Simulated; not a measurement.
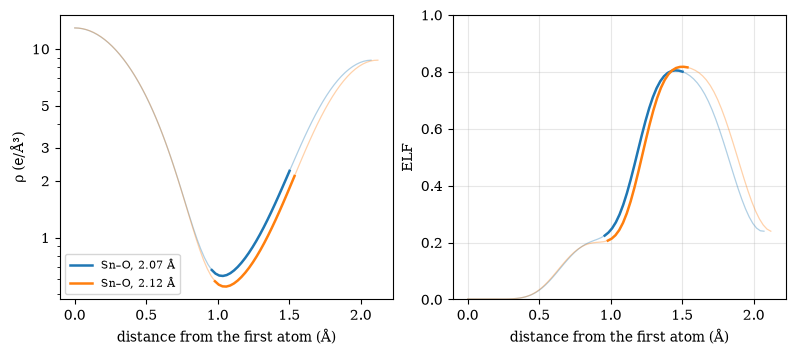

Figure 1: SnO2. Valence pseudo-density and electron localisation function along straight lines between neighbouring atoms. Thin, pale parts lie inside the atomic spheres.

Space group Pnnm; a point of a scan over the structure, not its minimum; a structure from a database of computed crystals, not necessarily the ambient phase; changed on purpose from its base cell (mode 4 frozen in at +0.084 Å, strain +e along z and -e/2 along x and y -0.0233); PAW files of the earlier set (soft_1).

The calculation used DFT PBE, scalar-relativistic, plane waves, PAW.

Core electrons are frozen (PAW), and the valence fields are smoothed inside the atomic spheres.

```
Sn O
1.0
     4.88404    0.00000    0.00000
     0.00000    4.88405    0.00000
     0.00000    0.00000    3.16246
Sn O
2 4
Direct
  0.50000 0.50000 0.50000
  0.00000 0.00000 0.00000
  0.31888 0.29433 0.00000
  0.81888 0.20567 0.50000
  0.18112 0.79433 0.50000
  0.68112 0.70567 0.00000
```

Q: What can be read from the curves?

A: Sn–O (2.07 Å): ρ is about 0.63 e/Å³ halfway; the ELF peaks at about 0.80 in the valence shell of O, 0.6 Å from its nucleus, and is about 0.25 at the midpoint (no shared electron pair shows on this line).
Sn–O (2.12 Å): ρ is about 0.55 e/Å³ halfway; the ELF peaks at about 0.80 in the valence shell of O, 0.6 Å from its nucleus, and is about 0.25 at the midpoint: no shared electron pair shows on this line.

The PBE single point behind this (6 atoms in its input) took 19 s of wall time on 2 threads of Arm Neoverse N1, with a peak memory of 0.47 GiB. Command: `dft run input.yaml --threads 2 --pin off --max-ram 4096MiB --backend cpu --events-out ev --progress --plain --runs-dir out`. The host was shared, and the program was a development build.
